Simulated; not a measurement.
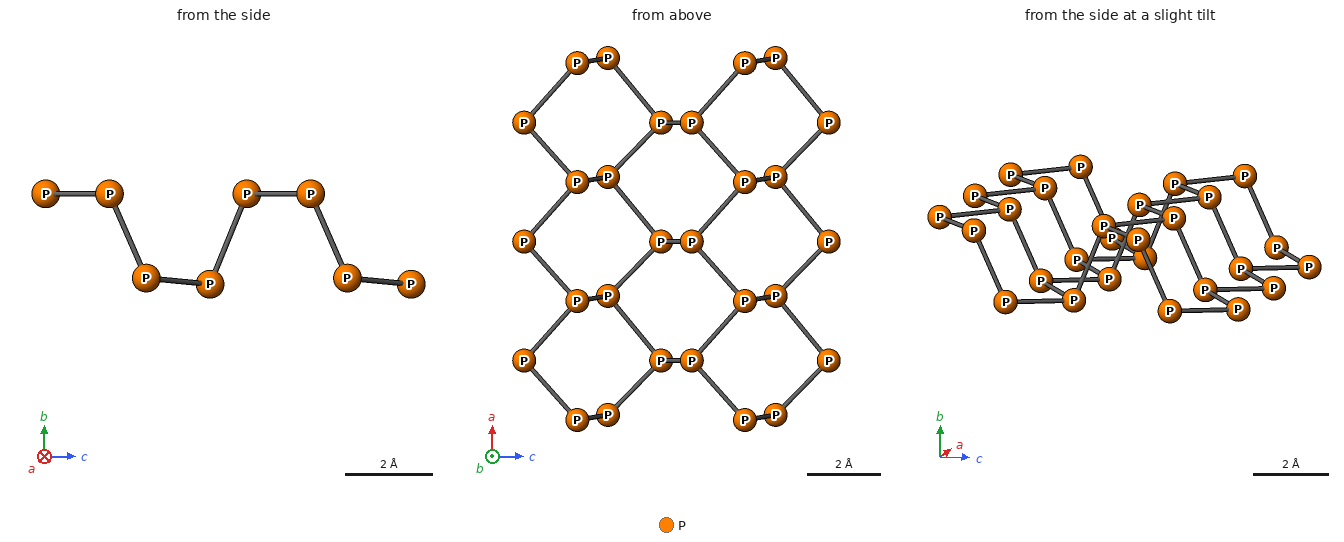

A ball-and-stick picture of a periodic sheet, seen from the side, from above and from the side at a slight tilt. The surface normal points up in side views; the vacuum is left out. 3×2 cells are drawn in the plane, with atoms at the edges repeated.

The cell holds 4 P.

Question: Give the thickness from the bottom atom to the top atom.

Answer: About 2.1 Å from the lowest to the highest atom.

Question: How are the atomic planes stacked?

Answer: Two planes: P / P.

Question: What bonds hold it together?

Answer: Each P atom is coordinated by three P in a trigonal pyramidal arrangement at about 2.1 to 2.3 Å. The bonds build P layers parallel to the surface.

The initial geometry was a structure listed in the Materials Project. The cell was then strained or its atoms displaced on purpose. The program was used for an electronic-structure calculation on it.

At this level of theory the run's own cell isn't at rest (forces up to 2.4 eV/Å), so its distances can differ from those at equilibrium, the more so the softer the solid.

Timing: the r2SCAN single point behind this (4 atoms in its input) needed 22 s (wall time) on 2 threads of Arm Neoverse V2, with a peak memory of 1.4 GiB. The command was `dft run input.yaml --threads 2 --pin off --max-ram 5120MiB --backend cpu --events-out ev --progress --plain --runs-dir out`. The host was shared, and the program was a development build.
